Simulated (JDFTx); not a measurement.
Consider K.

Input

```
lattice \
   -4.9682770645     5.1375738486     5.0268188901 \
    5.0410560868    -5.1863231134     5.2448649390 \
    4.9134258740     5.2279915745    -5.0586947904
coords-type Lattice
ion K     -0.0036850000    -0.0083200000     0.0072110000 1

ion-species pseudo/K.upf
elec-cutoff 37
elec-ex-corr gga-PBE
kpoint-folding 7 7 7
elec-smearing Fermi 0.0018374661
elec-n-bands 10
electronic-SCF nIterations 100 energyDiffThreshold 1e-08
electronic-minimize nIterations 30 energyDiffThreshold 1e-7
converge-empty-states yes
forces-output-coords Cartesian

dump-name run.$VAR
dump End Ecomponents EigStats BandEigs Kpoints Forces Stress ElecDensity Dtot KEdensity
```

Run with:

```sh
jdftx -c 1 -i K.in -o K.out
```

Below, planes, directions and counts refer to the conventional cell (a = 4.56 Å, b = 4.68 Å, c = 4.70 Å, α = 110.21°, β = 108.97°, γ = 107.86°).

Space group P-1; a structure from a database of computed crystals, not necessarily the ambient phase; changed on purpose from its base cell (cell strained at random at fixed volume).

All numbers below come from JDFTx Kohn-Sham DFT of a periodic cell, PBE, PseudoDojo-SR-PBE-0.5-standard (JDFTx).

What can the converged valence pseudo-density and electron localisation function tell about the bonding?

Answer. K–K (4.56 Å): ρ is about 0.02 e/Å³ halfway, with its minimum of 0.01 e/Å³ about 2.0 Å from K; the ELF is about 0.20 at the midpoint; no shared electron pair shows on this line.

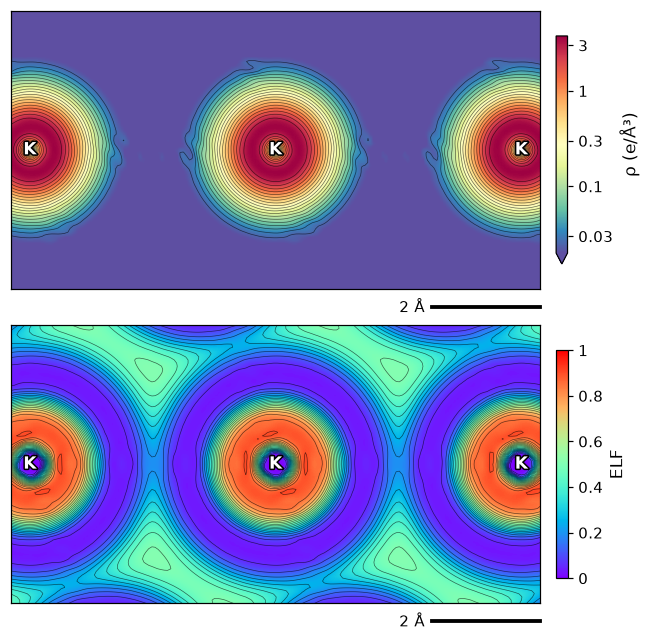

Computed valence pseudo-density and electron localisation function on the (001) plane of the conventional cell, in this order. 

The density is the valence pseudo-density of a pseudopotential calculation; it isn't the true density close to the nuclei.

Timing: the PBE single point behind this took 5.3 min of wall time on one thread of Intel Xeon Platinum 8488C (Sapphire Rapids). The host was shared with other jobs, which can slow a run.
